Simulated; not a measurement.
# Charge state 0 of V_F in KPF6 (R-3)

How does the lattice of KPF6 (R-3) respond to V_F at charge 0, and which states lie at the filling edge? The model is a cell of 64 host atoms with 1 F taken out.

Main program and level: unnamed code; plane-wave PAW DFT, PBEsol; relaxation and single points of a defect supercell.

## Step 1: The structure

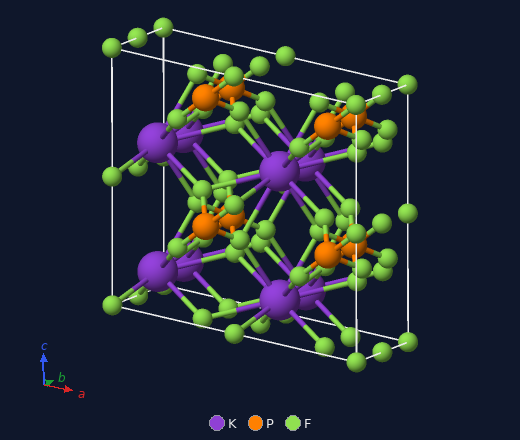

The cell as given, slightly off an axis (potassium purple, phosphorus orange, fluorine green). Bonds to atoms that aren't drawn are left out. Some periodic images of atoms are drawn too.

The cell holds 63 atoms: 8 K, 8 P and 47 F. Its edges and angles: a = 9.665 Å, b = 9.665 Å, c = 9.665 Å, α = 98.2°, β = 98.2°, γ = 98.2°. It derives from KPF6 (space group R-3). Nearest the centre at fractional (0.624, 0.463, 0.613): P57 at 1.63 Å, F32 at 2.29 Å, F51 at 2.29 Å, F14 at 2.31 Å, F37 at 2.31 Å, K41 at 2.91 Å, K56 at 2.91 Å, F44 at 2.94 Å.

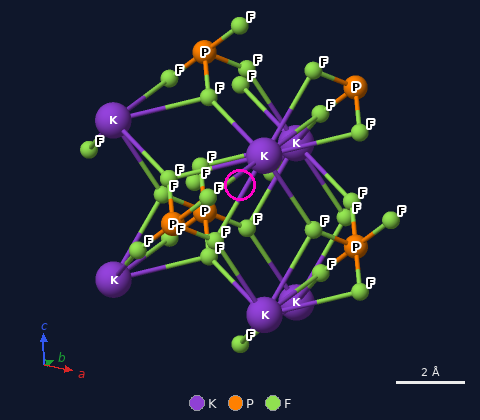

The atoms within 5 Å of the centre. A ring marks the centre wherever it is empty. Bonds to atoms that aren't drawn are left out.

As a file:

```xyz
63
Lattice="7.3059 4.2181 4.7174 -7.3059 4.2181 4.7174 0.0000 -8.4361 4.7174" Properties=species:S:1:pos:R:3 pbc="T T T"
K     0.0000    0.0000    3.5380
P     0.0000    0.0000    0.0000
F    -2.4695    1.5192    3.3042
F    -0.0809   -2.8983    3.3042
F    -2.5505   -1.3791    3.7719
F     0.0809    2.8983    3.7719
F     2.4695   -1.5192    3.7719
F     2.5505    1.3791    3.3042
K     0.0000   -4.2181    5.8967
P     0.0000   -4.2181    2.3587
F    -2.4695   -2.6988    5.6629
F    -0.0809   -7.1163    5.6629
F    -2.5505   -5.5971    6.1306
F     0.0809   -1.3198    6.1306
F     2.4695   -5.7373    6.1306
F     2.5505   -2.8390    5.6629
K    -3.6529    2.1090    5.8967
P    -3.6529    2.1090    2.3587
F    -6.1225    3.6283    5.6629
F    -3.7339   -0.7893    5.6629
F    -6.2034    0.7300    6.1306
F    -3.5720    5.0073    6.1306
F    -1.1834    0.5898    6.1306
F    -1.1025    3.4881    5.6629
K    -3.6529   -2.1090    8.2554
P    -3.6529   -2.1090    4.7174
F    -6.1225   -0.5898    8.0216
F    -3.7339   -5.0073    8.0216
F    -6.2034   -3.4881    8.4893
F    -3.5720    0.7893    8.4893
F    -1.1834   -3.6283    8.4893
F    -1.1025   -0.7300    8.0216
K     3.6529    2.1090    5.8967
P     3.6529    2.1090    2.3587
F     1.1834    3.6283    5.6629
F     3.5720   -0.7893    5.6629
F     1.1025    0.7300    6.1306
F     3.7339    5.0073    6.1306
F     6.1225    0.5898    6.1306
F     6.2034    3.4881    5.6629
K     3.6529   -2.1090    8.2554
P     3.6529   -2.1090    4.7174
F     3.5720   -5.0073    8.0216
F     1.1025   -3.4881    8.4893
F     3.7339    0.7893    8.4893
F     6.1225   -3.6283    8.4893
F     6.2034   -0.7300    8.0216
K     0.0000    4.2181    8.2554
P     0.0000    4.2181    4.7174
F    -2.4695    5.7373    8.0216
F    -0.0809    1.3198    8.0216
F    -2.5505    2.8390    8.4893
F     0.0809    7.1163    8.4893
F     2.4695    2.6988    8.4893
F     2.5505    5.5971    8.0216
K     0.0000    0.0000   10.6141
P     0.0000    0.0000    7.0761
F    -2.4695    1.5192   10.3803
F    -0.0809   -2.8983   10.3803
F    -2.5505   -1.3791   10.8480
F     0.0809    2.8983   10.8480
F     2.4695   -1.5192   10.8480
F     2.5505    1.3791   10.3803
```

Screening for the image-charge correction: ε∞ = (1.88, 1.88, 1.92), ε0 = (7.64, 7.64, 5.17), from a response run on this crystal (DFPT, PBEsol) at that run's own cell.

The cell's shortest repeat is 9.7 Å.

Spin is on, and the cell's moment is fixed at 1 μB.

## Step 2: Relaxation, PBEsol

Each atom starts 0.05 Å or so off its site in a random direction. Forces are taken at the zone centre alone. The electron count is odd, so at least one spin is unpaired; this run locks the moment at 1 μB.

q0_M1.relax_smeared/input.yaml reads:

```yaml
crystal:
  lattice:
    - [3.6529428, 2.10902751, 2.35869569]
    - [-3.6529428, 2.10902751, 2.35869569]
    - [0.0, -4.21805502, 2.35869569]
  atoms:
    - { symbol: K, position: [0.5, 0.5, 0.5] }
    - { symbol: P, position: [0.0, 0.0, 0.0] }
    - { symbol: F, position: [0.24899505, 0.92503078, 0.2268398] }
    - { symbol: F, position: [0.2268398, 0.24899505, 0.92503078] }
    - { symbol: F, position: [0.07496922, 0.7731602, 0.75100495] }
    - { symbol: F, position: [0.7731602, 0.75100495, 0.07496922] }
    - { symbol: F, position: [0.75100495, 0.07496922, 0.7731602] }
    - { symbol: F, position: [0.92503078, 0.2268398, 0.24899505] }
  supercell: [2, 2, 2]
  defects: [{ vacancy: 42 }]
basis:
  ecutwfc: 340
  xc_grid: 2
hamiltonian:
  xc: pbesol
kpoints:
  mp_grid: { grid: [1, 1, 1] }
magnetization:
  spin_polarized: true
  initial_magnetization: 1
  spin_locking: { lock_magnetization: hard }
scf:
  occupations: { method: fermi_dirac, width: 0.01 }
  max_iter: 80
output:
  forces: true
  charged_corrections: { epsilon: [1.88, 1.88, 1.92], static_epsilon: [7.64, 7.64, 5.17] }
relax:
  f_tol: 0.01
  max_steps: 80
  random_displacement: { amplitude: 0.05, seed: 7 }
checkpoint:
  write: "../q0_M1.relax_smeared.run"
  compress: false
  write_wavefunctions: true
  write_every: 100000
```

Launch:

```console
dft run input.yaml --threads 4 --pin off --max-ram 7536MiB --backend cpu --events-out ev --progress --plain --runs-dir out
```

Numbers of over 12 decimals in the logs are rounded to 6 here.

The program printed:

```text
[... repeated set-up lines and file paths are left out, and long positions are rounded to six places ...]
Warning: basis.ecutwfc = 340 eV is below the records' recommended 420 eV, and the density's cutoff is lower with it unless basis.ecutrho_ratio is high enough to keep the records' density cutoff: compare with a run at a higher cutoff
Engine: dft, x86_64-unknown-linux-gnu
Pseudopotentials: kind: paw
Pseudopotential: K, paw, valence charge 9, recommended cutoff 420 eV (normal), K.paw
Pseudopotential: P, paw, valence charge 5, recommended cutoff 420 eV (normal), P.paw
Pseudopotential: F, paw, valence charge 7, recommended cutoff 420 eV (normal), F.paw
Functional definition: PBEsol
  exchange = pbesol_x
  correlation = pbesol_c
Crystal: 63 atoms, lattice volume = 872.245 Å³
Basis set: ecut = 340 eV, 12393 PW (Γ), exchange–correlation on 120×120×120 points (8 copies of the dense FFT grid, shifted against one another)
Bands: 284, of which v1, the nominal top of the filled ones, is band 221 counted from 1 (220 counted from 0)
Symmetry: 1 space group operations
k-points: 1
Non-local potential: K, projectors of the file, l = 0: 3, l = 1: 2, l = 2: 2
Non-local potential: P, projectors of the file, l = 0: 2, l = 1: 2, l = 2: 2
Non-local potential: F, projectors of the file, l = 0: 2, l = 1: 2, l = 2: 1
PAW form: soft (Blöchl's): semilocal exchange-correlation on the pseudo side does not see the compensation charge
PAW frozen core: K, regenerated for the run's functional, and the local potential with it (the file was generated under x = pbe(κ = 0.804, μ = 0.219515), c = pbe(β = 0.066725))
PAW frozen core: P, regenerated for the run's functional, and the local potential with it (the file was generated under x = pbe(κ = 0.804, μ = 0.219515), c = pbe(β = 0.066725))
PAW frozen core: F, regenerated for the run's functional, and the local potential with it (the file was generated under x = pbe(κ = 0.804, μ = 0.219515), c = pbe(β = 0.066725))
PAW one-centre angular grid: K, 110 points (default); XC on 64 Gauss nodes
PAW one-centre angular grid: P, 110 points (default); XC on 64 Gauss nodes
PAW one-centre angular grid: F, 110 points (default); XC on 64 Gauss nodes
Initial density: superposition of atomic densities (chi_scale 0.1, normalization cell, long waves kept (reshape's long-wave potential 0.17 eV rms))
Starting moments: Σ|m| = 1 μB on 63 of 63 sites
Initial wavefunctions: pseudopotential atomic-orbital guess
Functional: x = pbesol(κ = 0.804, μ = 0.123457), c = pbesol(β = 0.046)
SCF iter   1: F=—  HF=-55734.468635 eV  |F-HF|=—  |Δ(HF+E_count)|=         —  Δρ=3.69e-2 (↑3.65e-2 ↓3.69e-2)  dr2=6.19e1  dr2_m=2.21e-1  M=1.000 μB ∫|m|=1.047 μB  β_m=0.30  ethr=3.10e-3  ⟨swp⟩=9.0  Hψ=3035  notcnv=0  defer=26
preconditioner: auto → Resta (q_TF=auto, 2.435 Å⁻¹)  ε∞=3.6  [insulator: Δε(μ)=2.466 eV  Ē_g=15.860 eV  σ=0.010 eV  W_gap=1.00  n_scr=212 (ndim 8)  ℏωp=25.5 eV  f_vac=0.080  D(μ)=0.00/eV (n_scr^D=0)  ε∞_Penn≈3.6]
spin=Collinear: Resta preconditioning applied to the charge; magnetization (m = ρ↑ − ρ↓) channel mixes plain (no charge-response kernel on spin).
SCF iter   2: F=—  HF=-55720.600976 eV  |F-HF|=—  |Δ(HF+E_count)|=    1.39e1  Δρ=2.53e-2 (↑2.51e-2 ↓2.53e-2)  dr2=3.12e1  dr2_m=1.46e-1  M=1.000 μB ∫|m|=1.045 μB  β_m=0.64  ethr=3.10e-3  ⟨swp⟩=3.0  Hψ=1113  notcnv=0  defer=118
SCF iter   3: F=—  HF=-55706.274695 eV  |F-HF|=—  |Δ(HF+E_count)|=    1.43e1  Δρ=5.46e-3 (↑5.46e-3 ↓5.42e-3)  dr2=1.52e0  dr2_m=1.52e-3  M=1.000 μB ∫|m|=1.041 μB  β_m=0.81  ethr=3.10e-3  ⟨swp⟩=5.0  Hψ=1602  notcnv=0  defer=110
SCF iter   4: F=—  HF=-55705.783329 eV  |F-HF|=—  |Δ(HF+E_count)|=   4.91e-1  Δρ=4.23e-3 (↑4.21e-3 ↓4.23e-3)  dr2=3.90e-1  dr2_m=2.19e-4  M=1.000 μB ∫|m|=1.041 μB  β_m=0.75  ethr=3.46e-4  ⟨swp⟩=5.5  Hψ=917  notcnv=0  defer=110
SCF iter   5: F=—  HF=-55705.680728 eV  |F-HF|=—  |Δ(HF+E_count)|=   1.03e-1  Δρ=7.76e-4 (↑7.75e-4 ↓7.76e-4)  dr2=1.77e-2  dr2_m=1.99e-5  M=1.000 μB ∫|m|=1.041 μB  β_m=0.83  ethr=8.83e-5  ⟨swp⟩=3.0  Hψ=1003  notcnv=0  defer=110
SCF iter   6: F=—  HF=-55705.690449 eV  |F-HF|=—  |Δ(HF+E_count)|=   9.72e-3  Δρ=3.33e-4 (↑3.20e-4 ↓3.33e-4)  dr2=2.82e-3  dr2_m=5.02e-6  M=1.000 μB ∫|m|=1.040 μB  β_m=0.85  ethr=4.02e-6  ⟨swp⟩=3.5  Hψ=1056  notcnv=0  defer=110
SCF iter   7: F=—  HF=-55705.691913 eV  |F-HF|=—  |Δ(HF+E_count)|=   1.46e-3  Δρ=2.16e-4 (↑2.14e-4 ↓2.16e-4)  dr2=9.89e-4  dr2_m=2.01e-6  M=1.000 μB ∫|m|=1.040 μB  β_m=0.72  ethr=6.39e-7  ⟨swp⟩=3.0  Hψ=948  notcnv=0  defer=110
SCF iter   8: F=—  HF=-55705.691580 eV  |F-HF|=—  |Δ(HF+E_count)|=   3.34e-4  Δρ=4.11e-5 (↑4.11e-5 ↓3.97e-5)  dr2=5.03e-5  dr2_m=3.35e-7  M=1.000 μB ∫|m|=1.040 μB  β_m=0.86  ethr=2.24e-7  ⟨swp⟩=2.5  Hψ=911  notcnv=0  defer=110
SCF iter   9: F=—  HF=-55705.691632 eV  |F-HF|=—  |Δ(HF+E_count)|=   5.27e-5  Δρ=1.76e-5 (↑1.71e-5 ↓1.76e-5)  dr2=7.42e-6  dr2_m=1.19e-8  M=1.000 μB ∫|m|=1.040 μB  β_m=0.81  ethr=1.14e-8  ⟨swp⟩=2.5  Hψ=870  notcnv=0  defer=110
SCF iter  10: F=-55705.691631 eV  HF=-55705.691632 eV  |F-HF|=8.45e-7  |Δ(HF+E_count)|=   2.57e-8  Δρ=8.17e-6 (↑7.65e-6 ↓8.17e-6)  dr2=1.75e-6  dr2_m=3.24e-9  M=1.000 μB ∫|m|=1.040 μB  ethr=5.67e-10  ⟨swp⟩=5.0  Hψ=1670  notcnv=0
SCF 1 converged in 10 iterations: F = -55705.691631 eV  dr2 = 1.75e-6
  greatest PAW one-centre occupation: 0.986 electrons in one spin orbital (limit 2), on the K atom at site 55 (counted from 0), in its partial waves of l = 0
relax step   1: F+E_penalty+E_count = -55705.69163139 eV  Δ(F+E_penalty+E_count) = +0.000e0 eV  max|allowed force component| = 3.058e0 eV/Å  Δτ_max = 0.0000 Å  (10 SCF iters, dr2 threshold 2.50e-6 eV, accepted)
[... the SCF cycles and remarks between the steps are left out from here to the last step ...]
relax step   2: F+E_penalty+E_count = -55706.39883983 eV  Δ(F+E_penalty+E_count) = -7.072e-1 eV  max|allowed force component| = 2.074e0 eV/Å  Δτ_max = 0.1933 Å  (7 SCF iters, dr2 threshold 1.00e-4 eV, accepted)
relax step   3: F+E_penalty+E_count = -55706.88692191 eV  Δ(F+E_penalty+E_count) = -4.881e-1 eV  max|allowed force component| = 7.704e-1 eV/Å  Δτ_max = 0.1063 Å  (6 SCF iters, dr2 threshold 1.00e-4 eV, accepted)
relax step   4: F+E_penalty+E_count = -55706.96442517 eV  Δ(F+E_penalty+E_count) = -7.750e-2 eV  max|allowed force component| = 1.390e-1 eV/Å  Δτ_max = 0.2000 Å  (7 SCF iters, dr2 threshold 8.19e-5 eV, accepted)
relax step   5: F+E_penalty+E_count = -55706.98778754 eV  Δ(F+E_penalty+E_count) = -2.336e-2 eV  max|allowed force component| = 1.717e-1 eV/Å  Δτ_max = 0.1268 Å  (8 SCF iters, dr2 threshold 1.21e-6 eV, accepted)
relax step   6: F+E_penalty+E_count = -55706.99402723 eV  Δ(F+E_penalty+E_count) = -6.240e-3 eV  max|allowed force component| = 4.149e-2 eV/Å  Δτ_max = 0.0351 Å  (7 SCF iters, dr2 threshold 1.84e-6 eV, accepted)
relax step   7: F+E_penalty+E_count = -55706.99469731 eV  Δ(F+E_penalty+E_count) = -6.701e-4 eV  max|allowed force component| = 2.261e-2 eV/Å  Δτ_max = 0.0128 Å  (7 SCF iters, dr2 threshold 1.08e-7 eV, accepted)
relax step   8: F+E_penalty+E_count = -55706.99490783 eV  Δ(F+E_penalty+E_count) = -2.105e-4 eV  max|allowed force component| = 1.433e-2 eV/Å  Δτ_max = 0.0101 Å  (6 SCF iters, accepted)
relax step   9: F+E_penalty+E_count = -55706.99498008 eV  Δ(F+E_penalty+E_count) = -7.225e-5 eV  max|allowed force component| = 1.092e-2 eV/Å  Δτ_max = 0.0087 Å  (6 SCF iters, accepted)
SCF iter   1: F=—  HF=-55706.995254 eV  |F-HF|=—  |Δ(HF+E_count)|=         —  Δρ=4.60e-4 (↑4.53e-4 ↓4.60e-4)  dr2=1.30e-3  dr2_m=2.94e-5  M=1.000 μB ∫|m|=1.048 μB  β_m=0.30  ethr=2.42e-6  ⟨swp⟩=6.0  Hψ=1792  notcnv=0  defer=110
SCF iter   2: F=—  HF=-55706.995208 eV  |F-HF|=—  |Δ(HF+E_count)|=   4.55e-5  Δρ=3.17e-4 (↑3.12e-4 ↓3.17e-4)  dr2=5.77e-4  dr2_m=1.52e-5  M=1.000 μB ∫|m|=1.048 μB  β_m=0.60  ethr=2.94e-7  ⟨swp⟩=1.5  Hψ=655  notcnv=0  defer=110
SCF iter   3: F=—  HF=-55706.995231 eV  |F-HF|=—  |Δ(HF+E_count)|=   2.29e-5  Δρ=2.99e-5 (↑2.98e-5 ↓2.99e-5)  dr2=9.02e-6  dr2_m=2.45e-7  M=1.000 μB ∫|m|=1.048 μB  β_m=0.67  ethr=1.31e-7  ⟨swp⟩=2.0  Hψ=792  notcnv=0  defer=110
SCF iter   4: F=—  HF=-55706.994996 eV  |F-HF|=—  |Δ(HF+E_count)|=   2.35e-4  Δρ=8.54e-6 (↑8.47e-6 ↓8.54e-6)  dr2=1.53e-6  dr2_m=8.90e-9  M=1.000 μB ∫|m|=1.048 μB  β_m=0.64  ethr=2.05e-9  ⟨swp⟩=2.5  Hψ=885  notcnv=0  defer=110
SCF iter   5: F=—  HF=-55706.994996 eV  |F-HF|=—  |Δ(HF+E_count)|=   1.31e-7  Δρ=3.01e-6 (↑2.99e-6 ↓3.01e-6)  dr2=2.06e-7  dr2_m=1.12e-9  M=1.000 μB ∫|m|=1.048 μB  β_m=0.72  ethr=3.46e-10  ⟨swp⟩=2.5  Hψ=909  notcnv=0  defer=110
SCF iter   6: F=-55706.994996 eV  HF=-55706.994996 eV  |F-HF|=9.34e-9  |Δ(HF+E_count)|=   4.00e-8  Δρ=1.08e-6 (↑9.95e-7 ↓1.08e-6)  dr2=3.48e-8  dr2_m=1.23e-10  M=1.000 μB ∫|m|=1.048 μB  ethr=2.27e-11  ⟨swp⟩=4.5  Hψ=1534  notcnv=0
SCF 10 converged in 6 iterations: F = -55706.994996 eV  dr2 = 3.48e-8
relax step  10: F+E_penalty+E_count = -55706.99499563 eV  Δ(F+E_penalty+E_count) = -1.555e-5 eV  max|allowed force component| = 5.569e-3 eV/Å  Δτ_max = 0.0066 Å  (6 SCF iters, accepted)
NSCF: frozen V_eff on 1 k-points
the band table was solved once a step of the walk had ended and its energy, with any forces and stress, was formed, with the checks that follow a solve (2357 applications of the Hamiltonian). They found nothing against the state; [...]
SCF converged after 6 iterations
Stability checked in part: among states of this total moment the steps that led to this state did not find it unstable. No probe was made; neither looks for a lower state of another moment (fixed_total_moment; see scf.lower_state_search)
Magnetization: 1.0000 μB (221.0000 up, 220.0000 down)
Absolute magnetization: 1.0556 μB (∫|ρ↑−ρ↓|, with the PAW one-centre terms)
Spin contamination: 0.0014 ħ² per cell (⟨S²⟩ above its minimum at these occupations)
Per-site moments (μB) at R_I (Å): [(0.000562844, 1.164380), (1.9879023187762193e-5, 0.669593), (1.0516624406617085e-5, 0.671908), [... 60 left out ...]
Free energy (F): -55706.994996 eV
Harris-Foulkes:  -55706.994996 eV  (|F-HF|=9.34e-9)
Internal energy: -55706.994996 eV  (E = F + TS)
E sigma→0 (E₀):  -55706.994996 eV
Fermi energy:    5.043504 (↑ 5.983949, ↓ 3.132920) eV
--- Per-component energies (eV) ---
  E_band       = -3466.668920
  E_kinetic    = 12504.444372
  E_local      = -37782.202892  (includes V_loc(G=0)·N_el)
  E_nonlocal   = 3709.785983
  E_hartree    = 14044.949039
  E_xc         = -5295.234627
  E_vxc        = -6618.606690  (∫ρ·V_xc dr)
  E_paw        = -19606.566605  (= ΣΔE_a)
  E_vpaw       = -3370.258706  (= ΣTr[D̂ρ^β])
  E_aug_tail   = 0.271055  (compensation charges beyond the density's cutoff)
  E_ewald      = -23285.667973
  E_core_change = 3.226654  (= ΣΔE_core)
  E_smearing   = -0.000000  (= −TS)
  E_closure    = -0.000000  (closes the sum)
  Σ components = -55706.994996   (vs F -55706.994996, Δ=0.00e0)
--- Forces (eV/Å), atoms counted from 1 ---
  atom   1  K      0.00169843     0.00091412     0.00259047
  atom   2  P     -0.00557023     0.00108479    -0.00501494
  [... 11 atoms left out ...]
  atom  14  F     -0.00208059    -0.00083081    -0.00067488
  [... 17 atoms left out ...]
  atom  32  F     -0.00017293     0.00005014     0.00079153
  [... 4 atoms left out ...]
  atom  37  F      0.00061240     0.00122474    -0.00042991
  [... 3 atoms left out ...]
  atom  41  K     -0.00047215    -0.00112925    -0.00295172
  [... 2 atoms left out ...]
  atom  44  F     -0.00086424     0.00051643    -0.00068451
  atom  45  F     -0.00010231     0.00122598     0.00124438
  [... 5 atoms left out ...]
  atom  51  F     -0.00095077     0.00033602     0.00072448
  [... 4 atoms left out ...]
  atom  56  K     -0.00173067    -0.00037444    -0.00220958
  atom  57  P      0.00294397    -0.00031226    -0.00013576
  [... 4 atoms left out ...]
  atom  62  F      0.00105915    -0.00002714    -0.00041773
  [... 1 atom left out ...]
  max |Σ_I F_I| component: 5.21e-5 eV/Å
--- Band table (eV) ---
  k-point 0 ↑: bands = ["-25.2323", "-25.1773", "-25.1314", "-25.1249", [... 276 left out ...] "13.1950", "13.2124", "13.2150", "13.2418"]
  k-point 0 ↓: bands = ["-25.2316", "-25.1772", "-25.1306", "-25.1241", [... 276 left out ...] "13.1980", "13.2167", "13.2173", "13.2456"]
--- Relaxed structure (10 steps of the walk, 10 accepted, 0 SCFs on fresh bases) ---
  F+E_penalty+E_count = -55706.99499563 eV   max|allowed force component| = 5.569e-3 eV/Å
  atoms:
    - { symbol: K, position: [0.248756, 0.248852, 0.248763] }
    - { symbol: P, position: [0.000663, -0.003552, 0.000992] }
    [... 11 atoms left out ...]
    - { symbol: F, position: [0.373105, 0.373384, 0.529222] }
    [... 17 atoms left out ...]
    - { symbol: F, position: [0.468636, 0.611595, 0.634540] }
    [... 4 atoms left out ...]
    - { symbol: F, position: [0.528858, 0.385234, 0.362772] }
    [... 3 atoms left out ...]
    - { symbol: K, position: [0.757592, 0.239862, 0.758792] }
    [... 2 atoms left out ...]
    - { symbol: F, position: [0.542492, 0.393640, 0.863955] }
    - { symbol: F, position: [0.872211, 0.382258, 0.540812] }
    [... 5 atoms left out ...]
    - { symbol: F, position: [0.623756, 0.623456, 0.468761] }
    [... 4 atoms left out ...]
    - { symbol: K, position: [0.747562, 0.753985, 0.749205] }
    - { symbol: P, position: [0.497251, 0.498969, 0.497585] }
    [... 4 atoms left out ...]
    - { symbol: F, position: [0.876574, 0.530360, 0.888313] }
    [... 1 atom left out ...]
```

Run time: 34 s. Hardware: 4 threads of Intel Xeon 6975P-C (Granite Rapids), shared host; peak memory 1.5 GiB.

(Part 1 of 2 ends here.)

[Logs are printed without paths, hosts, clocks, repeated set-up lines and the standing remarks that a program may print on its own settings, such as how far it seeks lower states.]

[Hosts, paths, dates, database ids (printed as entryN), source tags and the programs' standing remarks are cut or masked in the printed files.]

[A defect's name tells the site on which it was built; relaxed atoms can leave that site.]

[For some hosts the program warned that the k-mesh of the response run may be too coarse for force constants and the static dielectric constant; such warnings are not shown here.]
